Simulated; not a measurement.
# Vibrational modes of ZrO₂

ZrO₂ (space group Fm3̄m, No. 225). The arrows show how the atoms move in two of the vibrations at the zone centre; half a period later all arrows turn round. Modes computed with LDA by linear response (a plane-wave cutoff of 420 eV and 8 × 8 × 8 k-points), at the computed lattice constants.

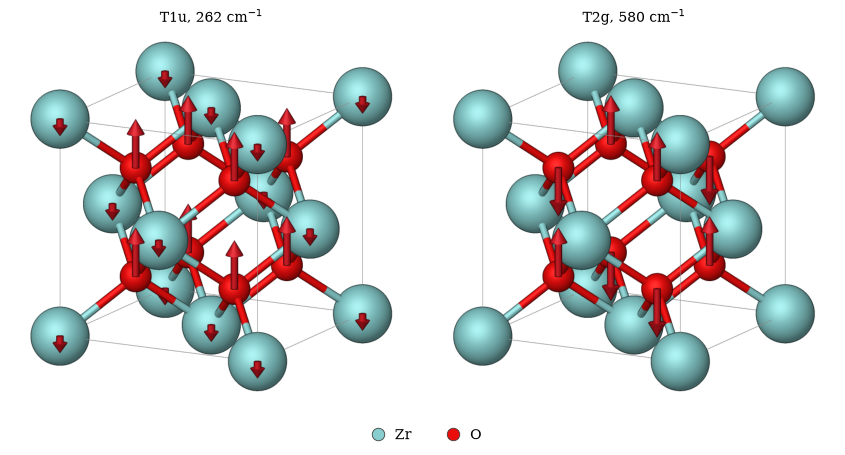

- The T1u mode at 262 cm⁻¹ is threefold, so the motion can also point elsewhere; in it O has 74 % of the kinetic energy. It absorbs infrared light.
- The T2g mode at 580 cm⁻¹ is threefold, so the motion can also point elsewhere; in it only O atoms move. It absorbs no infrared light.
- The electric field that a polar vibration sets up near the zone centre splits off a longitudinal mode at a higher frequency, which isn't drawn here.

Away from the zone centre this structure has imaginary frequencies with LDA, so it isn't stable at this level.

Pure ZrO₂ takes this form only at high temperature.

Cost of the run (DFPT phonons, LDA, ZrO2, 3 atoms, k-mesh 8×8×8, cutoff 420 eV): 3.2 s of wall time on 8 threads of Arm Neoverse V2, shared host.
